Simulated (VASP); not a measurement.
**Al63Cu: single-point calculation (part 1 of 3)**

- system: Al63Cu (defect cell, 64 atoms in the cell)
- method: Kohn-Sham DFT of a periodic cell, LDA, VASP PAW LDA potentials, recommended, no spin polarisation (VASP 6.6.1)

The structure derives from an entry of the Crystallography Open Database. It belongs to a series of runs on one base structure; here: grid = ENCUT=350 dk=0.27 cell=4x4x4 ISMEAR=1 SIGMA=0.1 LREAL=Auto EDIFF=1e-06.

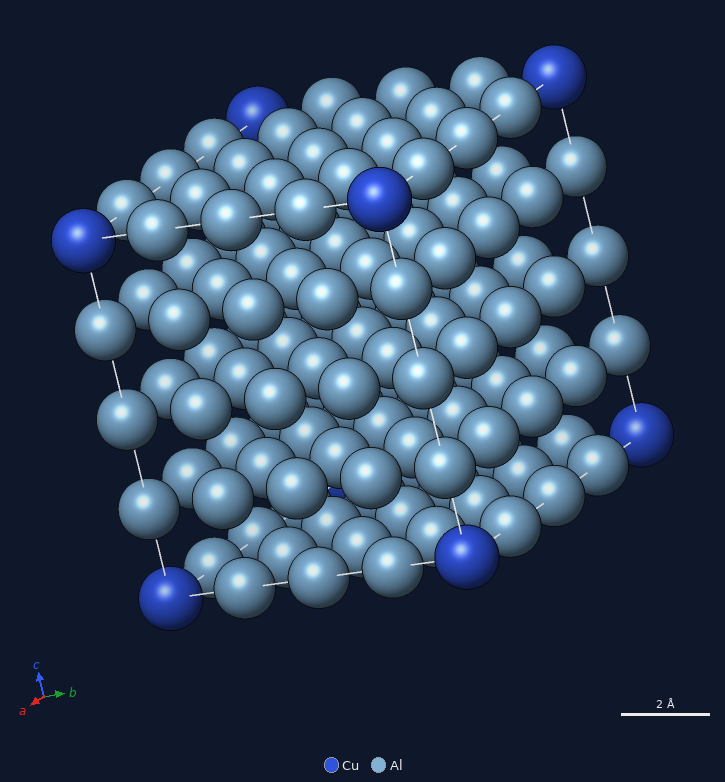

Fig. 1: The structure as given in the input (spheres-only view of the cell of the calculation, seen slightly off an axis).

INCAR:
```
SYSTEM = Al63Cu
PREC = Accurate ; ENCUT = 350
EDIFF = 1E-6 ; ISMEAR = 1
SIGMA = 0.1 ; LREAL = Auto
LASPH = .True. ; NELM = 120
ALGO = Fast ; ISIF = 2
LWAVE = .False. ; LCHARG = .False.
NBANDS = 164 ; NCORE = 1
KPAR = 2
```

KPOINTS:
```
regular mesh
0
Gamma
  3 3 3
  0 0 0
```

POSCAR:
```
Al63Cu
1.0
    0.0000000000      8.0992200000      8.0992200000
    8.0992200000      0.0000000000      8.0992200000
    8.0992200000      8.0992200000      0.0000000000
Cu Al
1 63
Direct
    0.0000000000      0.0000000000      0.0000000000
    0.0000000000      0.0000000000      0.2500000000
    0.0000000000      0.0000000000      0.5000000000
    0.0000000000      0.0000000000      0.7500000000
    0.0000000000      0.2500000000      0.0000000000
    0.0000000000      0.2500000000      0.2500000000
    0.0000000000      0.2500000000      0.5000000000
    0.0000000000      0.2500000000      0.7500000000
    0.0000000000      0.5000000000      0.0000000000
    0.0000000000      0.5000000000      0.2500000000
    0.0000000000      0.5000000000      0.5000000000
    0.0000000000      0.5000000000      0.7500000000
    0.0000000000      0.7500000000      0.0000000000
    0.0000000000      0.7500000000      0.2500000000
    0.0000000000      0.7500000000      0.5000000000
    0.0000000000      0.7500000000      0.7500000000
    0.2500000000      0.0000000000      0.0000000000
    0.2500000000      0.0000000000      0.2500000000
    0.2500000000      0.0000000000      0.5000000000
    0.2500000000      0.0000000000      0.7500000000
    0.2500000000      0.2500000000      0.0000000000
    0.2500000000      0.2500000000      0.2500000000
    0.2500000000      0.2500000000      0.5000000000
    0.2500000000      0.2500000000      0.7500000000
    0.2500000000      0.5000000000      0.0000000000
    0.2500000000      0.5000000000      0.2500000000
    0.2500000000      0.5000000000      0.5000000000
    0.2500000000      0.5000000000      0.7500000000
    0.2500000000      0.7500000000      0.0000000000
    0.2500000000      0.7500000000      0.2500000000
    0.2500000000      0.7500000000      0.5000000000
    0.2500000000      0.7500000000      0.7500000000
    0.5000000000      0.0000000000      0.0000000000
    0.5000000000      0.0000000000      0.2500000000
    0.5000000000      0.0000000000      0.5000000000
    0.5000000000      0.0000000000      0.7500000000
    0.5000000000      0.2500000000      0.0000000000
    0.5000000000      0.2500000000      0.2500000000
    0.5000000000      0.2500000000      0.5000000000
    0.5000000000      0.2500000000      0.7500000000
    0.5000000000      0.5000000000      0.0000000000
    0.5000000000      0.5000000000      0.2500000000
    0.5000000000      0.5000000000      0.5000000000
    0.5000000000      0.5000000000      0.7500000000
    0.5000000000      0.7500000000      0.0000000000
    0.5000000000      0.7500000000      0.2500000000
    0.5000000000      0.7500000000      0.5000000000
    0.5000000000      0.7500000000      0.7500000000
    0.7500000000      0.0000000000      0.0000000000
    0.7500000000      0.0000000000      0.2500000000
    0.7500000000      0.0000000000      0.5000000000
    0.7500000000      0.0000000000      0.7500000000
    0.7500000000      0.2500000000      0.0000000000
    0.7500000000      0.2500000000      0.2500000000
    0.7500000000      0.2500000000      0.5000000000
    0.7500000000      0.2500000000      0.7500000000
    0.7500000000      0.5000000000      0.0000000000
    0.7500000000      0.5000000000      0.2500000000
    0.7500000000      0.5000000000      0.5000000000
    0.7500000000      0.5000000000      0.7500000000
    0.7500000000      0.7500000000      0.0000000000
    0.7500000000      0.7500000000      0.2500000000
    0.7500000000      0.7500000000      0.5000000000
    0.7500000000      0.7500000000      0.7500000000
```

Launched with:
```bash
cat potpaw_LDA.64/Cu/POTCAR potpaw_LDA.64/Al/POTCAR > POTCAR
mpirun -np 4 vasp_std > vasp.out
```

OSZICAR:
```
N       E                     dE             d eps       ncg     rms          rms(c)
DAV:   1     0.225990248316E+03    0.22599E+03   -0.52827E+04  1312   0.724E+02
DAV:   2    -0.237735272761E+03   -0.46373E+03   -0.42873E+03  1404   0.130E+02
DAV:   3    -0.272750548887E+03   -0.35015E+02   -0.30838E+02  1672   0.342E+01
DAV:   4    -0.274472683852E+03   -0.17221E+01   -0.16972E+01  1984   0.865E+00
DAV:   5    -0.274490580305E+03   -0.17896E-01   -0.17861E-01  1592   0.679E-01    0.382E+01
RMM:   6    -0.320954627856E+03   -0.46464E+02   -0.40695E+02  2114   0.421E+01    0.331E+01
RMM:   7    -0.279643314816E+03    0.41311E+02   -0.13747E+02  1478   0.167E+01    0.191E+01
RMM:   8    -0.271310474245E+03    0.83328E+01   -0.36561E+01  1780   0.154E+01    0.511E+01
RMM:   9    -0.272425313879E+03   -0.11148E+01   -0.30432E+01  1598   0.116E+01    0.108E+01
RMM:  10    -0.273190813503E+03   -0.76550E+00   -0.17765E+00  1840   0.372E+00    0.112E+01
RMM:  11    -0.272994936881E+03    0.19588E+00   -0.22789E-01  1794   0.137E+00    0.113E+01
RMM:  12    -0.270643423770E+03    0.23515E+01   -0.11173E+00  1916   0.264E+00    0.895E+00
RMM:  13    -0.270444503457E+03    0.19892E+00   -0.58987E-02  1784   0.533E-01    0.860E+00
RMM:  14    -0.268731318439E+03    0.17132E+01   -0.22518E+00  2163   0.389E+00    0.442E+00
RMM:  15    -0.268409061431E+03    0.32226E+00   -0.34527E-01  2006   0.156E+00    0.257E+00
RMM:  16    -0.268382098328E+03    0.26963E-01   -0.13438E-02  1849   0.187E-01    0.247E+00
RMM:  17    -0.268276216431E+03    0.10588E+00   -0.84728E-02  1947   0.612E-01    0.145E+00
RMM:  18    -0.268241971024E+03    0.34245E-01   -0.31471E-02  1835   0.204E-01    0.105E+00
RMM:  19    -0.268230206762E+03    0.11764E-01   -0.12670E-02  1906   0.281E-01    0.609E-01
RMM:  20    -0.268225446113E+03    0.47606E-02   -0.92523E-03  1885   0.249E-01    0.222E-01
RMM:  21    -0.268224705232E+03    0.74088E-03   -0.22875E-03  1839   0.113E-01    0.464E-02
RMM:  22    -0.268224707192E+03   -0.19603E-05   -0.30588E-04  1764   0.264E-02    0.252E-02
RMM:  23    -0.268224698263E+03    0.89294E-05   -0.52114E-05  1602   0.191E-02    0.558E-03
RMM:  24    -0.268224699409E+03   -0.11460E-05   -0.14248E-05  1425   0.984E-03    0.872E-03
RMM:  25    -0.268224698941E+03    0.46740E-06   -0.13988E-05  1339   0.898E-03    0.511E-03
RMM:  26    -0.268224698682E+03    0.25926E-06   -0.21336E-06  1150   0.530E-03
   1 F= -.26822470E+03 E0= -.26821864E+03  d E =-.181676E-01
```

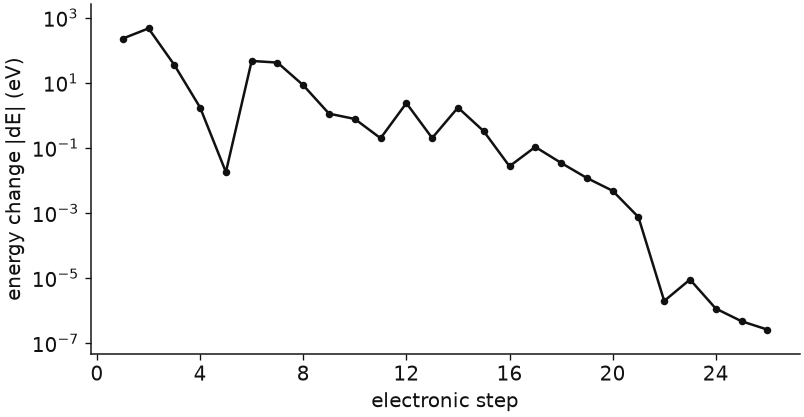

Fig. 2: Convergence of the self-consistent field: energy change |dE| against the electronic step. It takes 26 electronic steps. The density is held fixed in the first few steps, and dE rises again when its update begins.

Parts of OUTCAR:
```
SYSTEM = Al63Cu
   PREC = Accurate
   ENCUT = 350
   EDIFF = 1E-6
   ISMEAR = 1
   LREAL = Auto
   LASPH = .True.
   NELM = 120
   ISIF = 2

 Found      4 irreducible k-points:

 Following reciprocal coordinates:
            Coordinates               Weight
  0.000000  0.000000  0.000000      1.000000
  0.333333  0.000000  0.000000      8.000000
  0.333333  0.333333  0.000000      6.000000
 -0.333333  0.333333  0.000000     12.000000
   k-points           NKPTS =      4   k-points in BZ     NKDIM =      4   number of bands    NBANDS=    164
   number of dos      NEDOS =    301   number of ions     NIONS =     64
   total plane-waves  NPLWV = 343000
   dimension x,y,z NGX =    70 NGY =   70 NGZ =   70
   dimension x,y,z NGXF=   140 NGYF=  140 NGZF=  140
   ions per type =               1  63
   NGX,Y,Z   is equivalent  to a cutoff of  10.16, 10.16, 10.16 a.u.
   NGXF,Y,Z  is equivalent  to a cutoff of  20.32, 20.32, 20.32 a.u.
 SYSTEM =  Al63Cu
   PREC   = accura    normal or accurate (medium, high low for compatibility)
   ISTART =      0    job   : 0-new  1-cont  2-samecut
   ICHARG =      2    charge: 1-file 2-atom 10-const
   ISPIN  =      1    spin polarized calculation?
   LNONCOLLINEAR =      F non collinear calculations
   LSORBIT =      F    spin-orbit coupling
   LASPH  =      T    aspherical Exc in radial PAW
   ENCUT  =  350.0 eV  25.72 Ry    5.07 a.u.  17.47 17.47 17.47*2*pi/ulx,y,z
   NELM   =    120;   NELMIN=  2; NELMDL= -5     # of ELM steps
   EDIFF  = 0.1E-05   stopping-criterion for ELM
   LREAL  =      T    real-space projection
   EDIFFG = 0.1E-04   stopping-criterion for IOM
   NSW    =      0    number of steps for IOM
   IBRION =     -1    ionic relax: 0-MD 1-quasi-New 2-CG
   NFREE  =      0    steps in history (QN), initial steepest desc. (CG)
   ISIF   =      2    stress and relaxation
   ISYM   =      2    0-nonsym 1-usesym 2-fastsym
   POTIM  = 0.5000    time-step for ionic-motion
   TEBEG  =    0.0;   TEEND  =   0.0 temperature during run
   PSTRESS=    0.0 pullay stress
   NELECT =     200.0000    total number of electrons
   NUPDOWN=      -1.0000    fix difference up-down
   EMIN   =  10.00;   EMAX   =-10.00  energy-range for DOS
   EFERMI =   0.00;   METHOD = LEGACY
   ISMEAR =     1;   SIGMA  =   0.10  broadening in eV -4-tet -1-fermi 0-gaus
   EFERMI_NEDOS =   21; number of points for ismear=-14 and -15
   IALGO  =     68    algorithm
   IMIX   =      4    mixing-type and parameters
     AMIX     =   0.40;   BMIX     =  1.00
     AMIX_MAG =   1.60;   BMIX_MAG =  1.00
  volume/ion in A,a.u.               =      16.60       112.04
  Fermi-wavevector in a.u.,A,eV,Ry     =   0.938206  1.772953 11.976268  0.880231
  Thomas-Fermi vector in A             =   2.065395
   LORBIT       =      0    0 simple, 1 ext, 2 COOP (PROOUT), +10 PAW based schemes
   GGA     = CA    functional components
   LHFCALC =     F    Hartree Fock is set to
   AEXX    =    0.0000 exact exchange contribution
   IVDW    =     0    specifies the selected vdW correction
   LEPSILON=     F    determine dielectric tensor
   LRPA    =     F    only Hartree local field effects (RPA)
 non-spin polarized calculation
 RMM-DIIS sequential band-by-band and
 Methfessel and Paxton  Order N= 1 SIGMA  =   0.10
  energy-cutoff  :      350.00
  volume of cell :     1062.57
 maximum number of plane-waves:     15804
 NGX is ok and might be reduce to    70
   NGX = 35   NGY = 35   NGZ = 35

 number of electron     200.0000051 magnetization

 Free energy of the ion-electron system (eV)
  ---------------------------------------------------
  ext. energy  EPLUGINS =         0.00000000
  ---------------------------------------------------
  free energy    TOTEN  =      -268.22469868 eV

  energy without entropy =     -268.20653111  energy(sigma->0) =     -268.21864283

 E-fermi :   7.5591     XC(G=0): -10.3350     alpha+bet :-14.6288

 val. band max:        7.5292204745   @ k =  -0.3333   0.3333   0.0000
 cond. band min:       7.5787941359   @ k =   0.3333   0.0000   0.0000
 fundamental gap:      0.0495736614
 Fermi energy:         7.5591066470

 k-point     1 :       0.0000    0.0000    0.0000
  band No.  band energies     occupation
      1      -3.3446      2.00000
      2      -1.6993      2.00000
      3      -1.6990      2.00000
      4      -1.6990      2.00000
      5      -1.6990      2.00000
      6      -1.6705      2.00000
      7      -1.6705      2.00000
      8      -1.6705      2.00000
      9      -1.5405      2.00000
     10      -1.1389      2.00000
     11      -1.1389      2.00000
     12      -1.1195      2.00000
     13      -1.1195      2.00000
     14      -1.1195      2.00000
     15      -0.9376      2.00000
     16       1.0497      2.00000
     17       1.0497      2.00000
     18       1.0497      2.00000
     19       1.0585      2.00000
     20       1.0585      2.00000
     21       1.0585      2.00000
     22       1.0593      2.00000
     23       1.0593      2.00000
     24       1.1227      2.00000
     25       1.1227      2.00000
     26       1.1227      2.00000
     27       1.2686      2.00000
     28       2.6298      2.00000
     29       2.6298      2.00000
     30       2.6298      2.00000
     31       2.6304      2.00000
     32       2.6304      2.00000
     33       2.6736      2.00000
     34       2.6736      2.00000
     35       2.6741      2.00000
     36       2.6741      2.00000
     37       2.6741      2.00000
     38       2.6763      2.00000
     39       2.6763      2.00000
     40       2.6763      2.00000
     41       2.6791      2.00000
     42       2.6811      2.00000
     43       2.6811      2.00000
     44       2.6811      2.00000
     45       2.6842      2.00000
     46       2.6842      2.00000
     47       2.6842      2.00000
     48       2.8303      2.00000
     49       2.8303      2.00000
     50       2.8303      2.00000
     51       2.9750      2.00000
     52       3.1591      2.00000
     53       3.2342      2.00000
     54       3.2342      2.00000
     55       3.2342      2.00000
     56       3.2417      2.00000
     57       3.2417      2.00000
     58       3.2417      2.00000
     59       3.5588      2.00000
     60       4.4152      2.00000
     61       4.4152      2.00000
     62       4.4250      2.00000
     63       4.4250      2.00000
     64       4.4250      2.00000
     65       4.8461      2.00000
     66       4.8461      2.00000
     67       4.8461      2.00000
     68       6.1325      2.00000
     69       6.1807      2.00000
     70       6.1807      2.00000
     71       6.8636      2.00000
     72       6.8636      2.00000
     73       6.8636      2.00000
     74       6.8675      2.00000
     75       6.8675      2.00000
     76       6.8675      2.00000
     77       6.8801      2.00000
     78       6.8801      2.00000
     79       6.8801      2.00000
     80       6.8925      2.00000
     81       6.8925      2.00000
     82       6.8925      2.00000
     83       6.9317      2.00000
     84       6.9317      2.00000
     85       6.9317      2.00000
     86       6.9325      2.00000
```
